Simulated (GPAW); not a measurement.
# Core-hole calculation of the Br K edge in KBr (Pm-3m), part 2 of 3

What does one-electron theory with a core hole give for the Br K edge of KBr (Pm-3m)?

GPAW 26.7.0; X-ray absorption from dipole matrix elements to empty bands, plane-wave PAW LDA.

So far. Step 2 (The field without a hole): The mesh shows a gap of 3.48 eV, so the hole is first treated in a charged cell, without the excited electron. Step 3 (Spectrum without a core hole, Br atom 1): Main maxima below 30 eV (height): 5.4 eV (2.06), 18.4 eV (1.32) and 28.4 eV (1.03). A K edge sees empty p states on the absorber.

## (5) Spectrum with FCH, Br atom 1

The holes are 5.7 Å apart. In GPAW the data set carries the hole's charge, so charge=0 means a charged cell and charge=-1 a neutral one. The excited electron is left out and a uniform background balances the charge. After the field has converged, empty bands are computed with the density fixed and the dipole matrix elements are summed.

The input, xas.py:

```python
import numpy as np
from ase import Atoms
from ase.parallel import parprint, paropen
from gpaw import GPAW, PW, FermiDirac, Mixer, MixerDif, setup_paths
from gpaw.test import gen
setup_paths.insert(0, '.')
gen('Br', name='fch1s', xcname='LDA', corehole=(1, 0, 1), write_xml=True)
from gpaw.mpi import world
world.barrier()

atoms = Atoms('Br2K2',
    cell=[[4.043499, 0, 4.043499],
     [0, 4.043499, 4.043499],
     [-4.043499, 0, 4.043499]],
    scaled_positions=[[0.25, 0.5, 0.75],
     [0.75, 0.5, 0.25],
     [0, 0, 0],
     [0.5, 0, 0.5]],
    pbc=True)
atoms.calc = calc = GPAW(legacy_gpaw=True, mode=PW(430, force_complex_dtype=True), xc='LDA', setups={0: 'fch1s'},
    kpts={'size': (5, 5, 5), 'gamma': True}, occupations=FermiDirac(0.02),
    charge=0, mixer=Mixer(0.1, 5, 50), maxiter=150,
    convergence={'density': 0.0001, 'eigenstates': 1e-6}, txt='scf.txt')
energy = atoms.get_potential_energy() + calc.get_reference_energy()
ef = calc.get_fermi_level()
out = dict(energy=energy, fermi=ef, forces=atoms.get_forces().tolist())
parprint(f'all-electron energy {energy:.4f} eV, Fermi level {ef:.4f} eV')
ev = np.array([[calc.get_eigenvalues(k, s) for k in range(len(calc.get_ibz_k_points()))] for s in range(calc.get_number_of_spins())])
out['homo'], out['lumo'], out['counts'] = ev[ev < ef].max(), ev[ev > ef].min(), sorted(set((ev < ef).sum((0, 2)).tolist()))
out['filled'] = (ev[:, 0] < ef).sum(1).tolist()

from ase.units import Ha
from gpaw.xas import dipole_matrix_elements
nb = int(calc.get_number_of_electrons() / 2) + 82
top, nb = nb, nb + 8 + nb // 12
nscf = calc.fixed_density(kpts={'size': (5, 5, 5), 'gamma': True}, nbands=nb,
    convergence={'bands': top, 'eigenstates': 5e-3}, maxiter=60, txt='nscf.txt')
cell = atoms.cell.array
ops = [cell.T @ U.T @ np.linalg.inv(cell.T) for U in nscf.wfs.kd.symmetry.op_scc]
filled = [16]  # bands filled in the ground state, by spin
E = np.arange(-6, 34, 0.1)
fwhm = np.interp(E, [4, 25], [2.52, 3.5])
Y, X, zero, highest = 0, 0, 1e9, 1e9
for spin in range(nscf.get_number_of_spins()):
    wfs = nscf.wfs
    mine = wfs.bd.get_slice()  # this rank's bands
    A = dipole_matrix_elements(wfs.setups[0])
    eps = np.zeros((wfs.kd.nibzkpts, nb))
    d = np.zeros((3, A.shape[1], wfs.kd.nibzkpts, nb), complex)
    for kpt in wfs.kpt_u:
        if kpt.s == spin and 0 in kpt.P_ani:
            eps[kpt.k, mine] = kpt.eps_n * Ha
            d[:, :, kpt.k, mine] = (kpt.weight * wfs.nspins / 2) ** 0.5 * np.inner(A, kpt.P_ani[0])
    world.sum(eps)
    world.sum(d)
    T = np.einsum('amkn,bmkn->abkn', d, d.conj()).real
    T = sum(np.einsum('ai,ijkn,bj->abkn', R, T, R) for R in ops) / len(ops)
    empty = np.ones_like(eps, bool) & (np.arange(nb) >= filled[spin])
    zero, highest = min(zero, eps[empty].min()), min(highest, eps[:, top - 1].min())
    lines = [(eps, T, empty)] if spin == 0 else lines + [(eps, T, empty)]
for eps, T, empty in lines:
    f = np.einsum('aakn->akn', T).reshape(3, -1)
    x = eps.ravel() - zero
    w = np.interp(x, E, fwhm) / 2.35482
    g = np.exp(-0.5 * ((E[:, None] - x) / w) ** 2) / (w * (2 * np.pi) ** 0.5)
    Y = Y + (f * empty.ravel()) @ g.T
    X = X + (f * ~empty.ravel()) @ g.T
out.update(E=E.round(2).tolist(), xas=Y.tolist(), xes=X.tolist(), zero=zero, valid=highest - zero, nk=len(eps), nb=nb)
for i in range(0, len(E), 10):
    parprint(f'{E[i]:7.2f}', *(f'{v:10.3e}' for v in Y[:, i]))
import json
with paropen('out.json', 'w') as f:
    json.dump(out, f)
```

Launch:

```console
$ OMP_NUM_THREADS=1 mpirun -n 4 gpaw python xas.py
```

Numbers of over 12 decimals in the logs are rounded to 6 here.

Output:

```text
Input parameters:
  convergence: {density: 0.0001,
                eigenstates: 1e-06}
  kpts: {gamma: True,
         size: (5, 5, 5)}
  maxiter: 150
  mixer: {backend: pulay,
          beta: 0.1,
          method: separate,
          nmaxold: 5,
          weight: 50}
  mode: {ecut: 430.0,
         force_complex_dtype: True,
         name: pw}
  occupations: {fixmagmom: False,
                name: fermi-dirac,
                width: 0.02}
  setups: {0: fch1s}

Initialize ...

[... PAW data sets ...]

Reference energy: -160807.055989  # eV

Spin-paired calculation

[... convergence settings ...]
Symmetries present (total): 24
  [... symmetry matrices ...]

125 k-points: 5 x 5 x 5 Monkhorst-Pack grid
10 k-points in the irreducible part of the Brillouin zone
       k-points in crystal coordinates                weights
   0:     0.00000000    0.00000000    0.00000000          1/125
   1:     0.20000000    0.20000000    0.00000000          8/125
   2:     0.20000000    0.20000000    0.20000000          6/125
   3:     0.40000000    0.20000000    0.00000000         12/125
   4:     0.40000000    0.20000000    0.40000000         24/125
   5:     0.40000000    0.40000000   -0.40000000         12/125
   6:     0.40000000    0.40000000   -0.20000000         24/125
   7:     0.40000000    0.40000000    0.00000000          8/125
   8:     0.40000000    0.40000000    0.20000000         24/125
   9:     0.40000000    0.40000000    0.40000000          6/125

Wave functions: Plane wave expansion
  Cutoff energy: 430.000 eV
  Number of coefficients (min, max): 2666, 2694
  Pulay-stress correction: 0.000000 eV/Ang^3 (de/decut=0.000000)
  Using FFTW library
  Wavefunction extrapolation:
    Improved wavefunction reuse through dual PAW basis

Occupation numbers: Fermi-Dirac:
  width: 0.0200  # eV

Eigensolver
   Davidson(niter=2)

Densities:
  Coarse grid: 28*28*28 grid
  Fine grid: 56*56*56 grid
  Total Charge: 1.000000

Density mixing:
  Method: separate
  Backend: pulay
  Linear mixing parameter: 0.1
  old densities: 5
  Width of damping distribution: 1.1
  Damping of long wavelength oscillations: 50

[... Hamiltonian set-up ...]
Number of atoms: 4
Number of atomic orbitals: 18
Number of bands in calculation: 18
Number of valence electrons: 32
Bands to converge: occupied

... initialized

Initializing position-dependent things.

Density initialized from atomic densities
Creating initial wave functions:
  18 bands from LCAO basis set

         Br        Br

            K

            K

Atomic positions and initial magnetic moments

Positions:
   0 Br    -2.021749    2.021749    6.065248    ( 0.0000,  0.0000,  0.0000)
   1 Br     2.021749    2.021749    6.065249    ( 0.0000,  0.0000,  0.0000)
   2 K      0.000000    0.000000    0.000000    ( 0.0000,  0.0000,  0.0000)
   3 K      0.000000    0.000000    4.043499    ( 0.0000,  0.0000,  0.0000)

Unit cell:
           periodic     x           y           z      points  spacing
  1. axis:    yes    4.043499    0.000000    4.043499    28     0.1668
  2. axis:    yes    0.000000    4.043499    4.043499    28     0.1444
  3. axis:    yes   -4.043499    0.000000    4.043499    28     0.1668

  Lengths:   5.718371   5.718371   5.718371
  Angles:   60.000000  90.000000  60.000000

Effective grid spacing dv^(1/3) = 0.1819

iter:   1   -29.217156
iter:   2   -28.566321   -1.78  -1.24
iter:   3   -27.171065   -0.84  -1.29
iter:   4   -27.160811   -2.44  -1.51
iter:   5   -27.170972c  -2.61  -1.57
iter:   6   -27.124378   -2.45  -2.00
iter:   7   -27.123469   -3.51  -2.48
iter:   8   -27.124106c  -4.06  -2.76
iter:   9   -27.123782c  -3.73  -2.70
iter:  10   -27.123280c  -4.78  -2.93
iter:  11   -27.123276c  -5.79  -3.84
iter:  12   -27.123277c  -6.80c -3.85
iter:  13   -27.123274c  -6.67c -4.08c

Converged after 13 iterations.

Dipole moment: (-0.628390, -0.000000, 0.000000) |e|*Ang

Energy contributions relative to reference atoms: (reference = -160807.055989)

Kinetic:         -7.420548
Potential:       -6.644990
External:        +0.000000
XC:             -11.730509
Entropy (-ST):   -0.000000
Local:           -1.327226
SIC:             +0.000000
--------------------------
Free energy:    -27.123274
Extrapolated:   -27.123274

Showing only first 2 kpts
 Kpt  Band  Eigenvalues  Occupancy
  0    14      0.37609    2.00000
  0    15      0.37609    2.00000
  0    16      4.16814    0.00000
  0    17      9.71300    0.00000

  1    14      0.33793    2.00000
  1    15      0.33793    2.00000
  1    16      4.80515    0.00000
[...]
Fermi level: 2.14869

Gap: 3.765 eV
Transition (v -> c):
  (s=0, k=9, n=15, [0.40, 0.40, 0.40]) -> (s=0, k=0, n=16, [0.00, 0.00, 0.00])
Direct/indirect transitions are different
Direct gap: 3.792 eV
Transition at: (s=0, k=0, n=15, [0.00, 0.00, 0.00])

Forces in eV/Ang:
  0 Br   -0.00000    0.00000   -0.00000
  1 Br    0.00000    0.00000    0.00000
  2 K    -0.00000    0.00000   -0.00000
  3 K    -0.00000    0.00000   -0.00000
Scalar-relativistic atomic LDA calculation for Br (Bromine, Z=35)
Core hole in 1s state (1s occupation: 1.0)
600 radial gridpoints.
|------------------------------------------------|
|------------------------------------------------|
[... the atom generator's iteration count ...]

Energy contributions:
-------------------------
Kinetic:    +2142.845069
XC:           -78.741202
Potential:  -4170.324093
-------------------------
Total:      -2106.220226

state      eigenvalue         ekin         rmax
-----------------------------------------------
1s^1.0 :  -504.170781   631.991389        0.028
2s^2.0 :   -67.574086   127.413459        0.157
2p^6.0 :   -60.843510   125.515303        0.124
3s^2.0 :    -9.910673    31.007859        0.473
3p^6.0 :    -7.587449    28.723880        0.464
3d^10.0:    -3.468290    23.941289        0.409
4s^2.0 :    -1.234373     5.187207        1.337
4p^5.0 :    -0.725380     3.757730        1.514
-----------------------------------------------
(units: Bohr and Hartree)

Generating PAW setup
Kinetic energy of the core from tauc = 2139.106662
Cutoffs:
rc(s)=2.100
rc(p)=2.100
rc(d)=2.100
rc(vbar)=1.890
rc(comp)=2.100
rc(nct)=2.100

Kinetic energy of the core states: 2113.682007
Charge: 1.0
Core electrons: 27.0
Valence electrons: 7.0
Pseudo-core charge: 0.189290
Shape function alpha=2.268
Pseudo-electron charge 7.686108
state    eigenvalue         norm
--------------------------------
4s(2) :    -1.234373     1.291463
*s    :    -0.234373
4p(5) :    -0.725380     0.982779
*p    :     0.274620
*d    :     0.000000
--------------------------------

Diagonalizing with gridspacing h=0.050

state   all-electron     PAW
-------------------------------
4s:      -1.234373    -1.234982
4p:      -0.725380    -0.725911
*d:                   -0.138078
*f:                   -0.016818
-------------------------------
all-electron energy -160834.1793 eV, Fermi level 2.1487 eV
[...]
31.00  7.481e-08  7.481e-08  7.481e-08
  32.00  8.210e-08  8.210e-08  8.210e-08
  33.00  9.214e-08  9.214e-08  9.214e-08
```

Wall time 9.8 s (4 MPI ranks of AMD EPYC 9R14 (Zen 4), shared host); peak memory 0.21 GiB.

The Br K spectrum, Br atom 1, full core hole (charged cell) (energy from the lowest empty level; intensity scaled to a mean of 1 over the first 20 eV):

```tsv
E (eV)	intensity
-2.0	0.00
-0.5	0.03
1.0	0.23
2.5	0.78
4.0	1.55
5.5	1.92
7.0	0.88
8.5	0.61
10.0	0.53
11.5	0.47
13.0	0.75
14.5	1.19
16.0	1.48
17.5	1.47
19.0	1.21
20.5	1.05
22.0	0.96
23.5	0.94
25.0	0.86
26.5	0.84
28.0	0.97
29.5	1.04
31.0	1.05
```

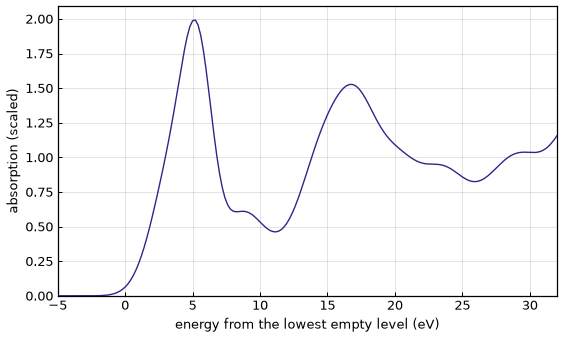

The Br K edge, Br atom 1, full core hole (charged cell): main maxima at 5.2 and 16.8 eV.

Main maxima below 30 eV (height): 5.2 eV (1.99) and 16.8 eV (1.53). 

## (6) Spectrum with XCH, Br atom 1

The holes are 5.7 Å apart. In GPAW the data set carries the hole's charge, so charge=0 means a charged cell and charge=-1 a neutral one. The excited electron is kept in the cell, where it fills the lowest empty states and screens the hole. After the field has converged, empty bands are computed with the density fixed and the dipole matrix elements are summed.

Changed against the first core-hole run: core hole to XCH, with the smearing that suits a partly filled band.

Edit xas.py of step 5 so:

```diff
@@ -20,4 +20,4 @@
 atoms.calc = calc = GPAW(legacy_gpaw=True, mode=PW(430, force_complex_dtype=True), xc='LDA', setups={0: 'fch1s'},
-    kpts={'size': (5, 5, 5), 'gamma': True}, occupations=FermiDirac(0.02),
-    charge=0, mixer=Mixer(0.1, 5, 50), maxiter=150,
+    kpts={'size': (5, 5, 5), 'gamma': True}, occupations=FermiDirac(0.04),
+    charge=-1, mixer=Mixer(0.1, 5, 50), maxiter=150,
     convergence={'density': 0.0001, 'eigenstates': 1e-6}, txt='scf.txt')
```

Output:

```text
Input parameters:
  charge: -1
  convergence: {density: 0.0001,
                eigenstates: 1e-06}
  kpts: {gamma: True,
         size: (5, 5, 5)}
  maxiter: 150
  mixer: {backend: pulay,
          beta: 0.1,
          method: separate,
          nmaxold: 5,
          weight: 50}
  mode: {ecut: 430.0,
         force_complex_dtype: True,
         name: pw}
  occupations: {fixmagmom: False,
[...]
*p    :     0.274620
*d    :     0.000000
--------------------------------

Diagonalizing with gridspacing h=0.050

state   all-electron     PAW
-------------------------------
4s:      -1.234373    -1.234982
4p:      -0.725380    -0.725911
*d:                   -0.138078
*f:                   -0.016818
-------------------------------
all-electron energy -160828.7416 eV, Fermi level 5.7634 eV
[...]
32.00  8.079e-08  8.079e-08  8.079e-08
  33.00  9.095e-08  9.095e-08  9.095e-08
[key lines of the parts left out:]
Converged after 15 iterations.
Dipole moment: (-0.610495, 0.000000, 0.000000) |e|*Ang
Free energy:    -21.690644
Fermi level: 5.76337
```

It took 10 s on 4 MPI ranks; peak memory 0.21 GiB.

```tsv
E (eV)	first run	this run
-2.0	0.00	0.00
-1.0	0.01	0.01
0.0	0.06	0.06
1.0	0.23	0.23
2.0	0.57	0.57
3.0	1.01	1.00
4.0	1.55	1.52
5.0	1.99	2.00
6.0	1.64	1.75
7.0	0.88	0.96
8.0	0.61	0.60
9.0	0.61	0.60
10.0	0.53	0.54
11.0	0.46	0.47
12.0	0.53	0.51
13.0	0.75	0.72
14.0	1.05	1.01
15.0	1.31	1.27
16.0	1.48	1.45
17.0	1.52	1.51
18.0	1.39	1.40
19.0	1.21	1.22
20.0	1.09	1.10
21.0	1.01	1.02
22.0	0.96	0.96
23.0	0.95	0.95
24.0	0.93	0.93
25.0	0.86	0.86
26.0	0.82	0.82
27.0	0.88	0.87
28.0	0.97	0.96
29.0	1.03	1.03
30.0	1.04	1.03
31.0	1.05	1.04
32.0	1.15	1.14
```

Against the first run the r.m.s. difference is 3 %. The highest intensity below 24 eV stays at 5.2 eV.

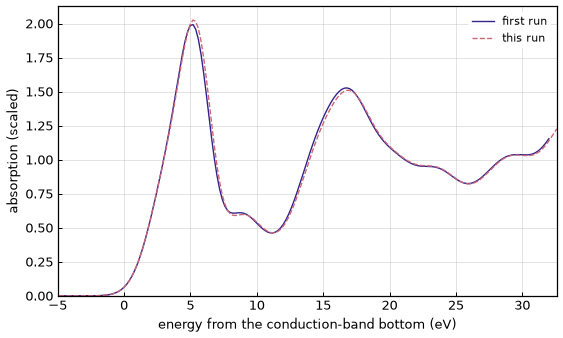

The effect of the change (core hole to XCH).

The photon energy of the zero moves by +1.27 eV.

## (7) Cell without a hole, the energy reference

The cell changes for the next run, so it gets a reference energy of its own.

The input, scf.py:

```python
import numpy as np
from ase import Atoms
from ase.parallel import parprint, paropen
from gpaw import GPAW, PW, FermiDirac, Mixer, MixerDif, setup_paths
from gpaw.test import gen
setup_paths.insert(0, '.')
gen('Br', name='nch1s', xcname='LDA', corehole=(1, 0, 0), write_xml=True)
from gpaw.mpi import world
world.barrier()

atoms = Atoms('BrK',
    cell=[[4.043499, 0, 0],
     [0, 4.043499, 0],
     [0, 0, 4.043499]],
    scaled_positions=[[0.5, 0.5, 0.5],
     [0, 0, 0]],
    pbc=True)
atoms.calc = calc = GPAW(legacy_gpaw=True, mode=PW(430, force_complex_dtype=True), xc='LDA', setups={0: 'nch1s'},
    kpts={'size': (5, 5, 5), 'gamma': True}, occupations=FermiDirac(0.02),
    charge=0, mixer=Mixer(0.1, 5, 50), maxiter=150,
    convergence={'density': 0.0001, 'eigenstates': 1e-6}, txt='scf.txt')
energy = atoms.get_potential_energy() + calc.get_reference_energy()
ef = calc.get_fermi_level()
out = dict(energy=energy, fermi=ef, forces=atoms.get_forces().tolist())
parprint(f'all-electron energy {energy:.4f} eV, Fermi level {ef:.4f} eV')
ev = np.array([[calc.get_eigenvalues(k, s) for k in range(len(calc.get_ibz_k_points()))] for s in range(calc.get_number_of_spins())])
out['homo'], out['lumo'], out['counts'] = ev[ev < ef].max(), ev[ev > ef].min(), sorted(set((ev < ef).sum((0, 2)).tolist()))
out['filled'] = (ev[:, 0] < ef).sum(1).tolist()
import json
with paropen('out.json', 'w') as f:
    json.dump(out, f)
```

Launch:

```console
$ OMP_NUM_THREADS=1 mpirun -n 4 gpaw python scf.py
```

Output:

```text
Input parameters:
  convergence: {density: 0.0001,
                eigenstates: 1e-06}
  kpts: {gamma: True,
         size: (5, 5, 5)}
  maxiter: 150
  mixer: {backend: pulay,
          beta: 0.1,
          method: separate,
          nmaxold: 5,
          weight: 50}
  mode: {ecut: 430.0,
         force_complex_dtype: True,
         name: pw}
  occupations: {fixmagmom: False,
                name: fermi-dirac,
[...]
--------------------------------
4s(2) :    -0.746223     1.280310
*s    :     0.253777
4p(5) :    -0.294109     1.009404
*p    :     0.705891
*d    :     0.000000
--------------------------------

Diagonalizing with gridspacing h=0.050

state   all-electron     PAW
-------------------------------
4s:      -0.746223    -0.746605
4p:      -0.294109    -0.294500
*d:                    0.043415
*f:                    0.075014
-------------------------------
all-electron energy -87160.0678 eV, Fermi level 1.9912 eV
[key lines of the parts left out:]
Converged after 11 iterations.
Dipole moment: (-0.000000, 0.000000, 0.000000) |e|*Ang
Free energy:     -6.853425
Fermi level: 1.99119
```

It took 4 s on 4 MPI ranks; peak memory 0.15 GiB.

## (8) Spectrum with FCH, Br atom 1

A smaller cell brings the holes closer; here they are 4.0 Å apart.

Changed against the first core-hole run: supercell atoms from 4 to 2.

Edit xas.py of step 6 so:

```diff
@@ -10,14 +10,12 @@
 
-atoms = Atoms('Br2K2',
-    cell=[[4.043499, 0, 4.043499],
-     [0, 4.043499, 4.043499],
-     [-4.043499, 0, 4.043499]],
-    scaled_positions=[[0.25, 0.5, 0.75],
-     [0.75, 0.5, 0.25],
-     [0, 0, 0],
-     [0.5, 0, 0.5]],
+atoms = Atoms('BrK',
+    cell=[[4.043499, 0, 0],
+     [0, 4.043499, 0],
+     [0, 0, 4.043499]],
+    scaled_positions=[[0.5, 0.5, 0.5],
+     [0, 0, 0]],
     pbc=True)
 atoms.calc = calc = GPAW(legacy_gpaw=True, mode=PW(430, force_complex_dtype=True), xc='LDA', setups={0: 'fch1s'},
-    kpts={'size': (5, 5, 5), 'gamma': True}, occupations=FermiDirac(0.04),
-    charge=-1, mixer=Mixer(0.1, 5, 50), maxiter=150,
+    kpts={'size': (5, 5, 5), 'gamma': True}, occupations=FermiDirac(0.02),
+    charge=0, mixer=Mixer(0.1, 5, 50), maxiter=150,
     convergence={'density': 0.0001, 'eigenstates': 1e-6}, txt='scf.txt')
@@ -33,3 +31,3 @@
 from gpaw.xas import dipole_matrix_elements
-nb = int(calc.get_number_of_electrons() / 2) + 82
+nb = int(calc.get_number_of_electrons() / 2) + 43
 top, nb = nb, nb + 8 + nb // 12
@@ -39,3 +37,3 @@
 ops = [cell.T @ U.T @ np.linalg.inv(cell.T) for U in nscf.wfs.kd.symmetry.op_scc]
-filled = [16]  # bands filled in the ground state, by spin
+filled = [8]  # bands filled in the ground state, by spin
 E = np.arange(-6, 34, 0.1)
```

Launch:

```console
$ OMP_NUM_THREADS=1 mpirun -n 4 gpaw python xas.py
```

Output:

```text
Input parameters:
  convergence: {density: 0.0001,
                eigenstates: 1e-06}
  kpts: {gamma: True,
         size: (5, 5, 5)}
  maxiter: 150
  mixer: {backend: pulay,
          beta: 0.1,
          method: separate,
          nmaxold: 5,
          weight: 50}
  mode: {ecut: 430.0,
         force_complex_dtype: True,
         name: pw}
  occupations: {fixmagmom: False,
                name: fermi-dirac,
[...]
*p    :     0.274620
*d    :     0.000000
--------------------------------

Diagonalizing with gridspacing h=0.050

state   all-electron     PAW
-------------------------------
4s:      -1.234373    -1.234982
4p:      -0.725380    -0.725911
*d:                   -0.138078
*f:                   -0.016818
-------------------------------
all-electron energy -73674.3610 eV, Fermi level 0.2173 eV
[...]
32.00  7.986e-08  7.986e-08  7.986e-08
  33.00  9.436e-08  9.436e-08  9.436e-08
[key lines of the parts left out:]
Converged after 12 iterations.
Dipole moment: (0.000000, -0.000000, -0.000000) |e|*Ang
Free energy:    -20.519349
Fermi level: 0.21727
```

Run time: 5 s. Hardware: 4 MPI ranks; peak memory 0.17 GiB.

These settings depart from the first run's and aren't meant as converged.

Against the first run the r.m.s. difference is 5 %. The highest intensity below 24 eV stays at 5.2 eV.

```tsv
E (eV)	first run	this run
-2.0	0.00	0.00
-0.5	0.03	0.04
1.0	0.23	0.26
2.5	0.78	0.79
4.0	1.55	1.45
5.5	1.92	1.89
7.0	0.88	0.93
8.5	0.61	0.58
10.0	0.53	0.49
11.5	0.47	0.44
13.0	0.75	0.81
14.5	1.19	1.21
16.0	1.48	1.44
17.5	1.47	1.50
19.0	1.21	1.29
20.5	1.05	1.02
22.0	0.96	0.86
23.5	0.94	0.92
25.0	0.86	0.86
26.5	0.84	0.95
28.0	0.97	1.05
29.5	1.04	0.94
31.0	1.05	0.95
```

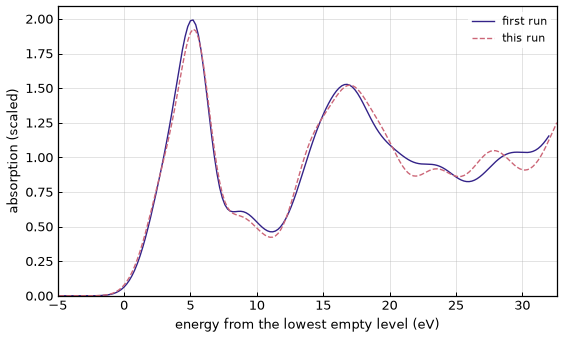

This run beside the first core-hole run.

[end of part 2 of 3]

[Banner, clock and machine lines of the logs are left out without a mark of their own.]

[Logs are printed without paths, hosts, clocks, repeated set-up lines and the standing remarks that a program may print on its own settings, such as how far it seeks lower states.]

[Hosts, paths, dates, database ids (printed as entryN), source tags and the programs' standing remarks are cut or masked in the printed files.]

[Lists of maxima count a maximum above −3 eV only where it reaches 4 % of the highest in the window and stands out from its surroundings by 2 % of it (1.5 % where it reaches 55 %); shoulders and weaker maxima are passed over, and of the rest the first, up to two pre-edge ones and the few strongest are named.]
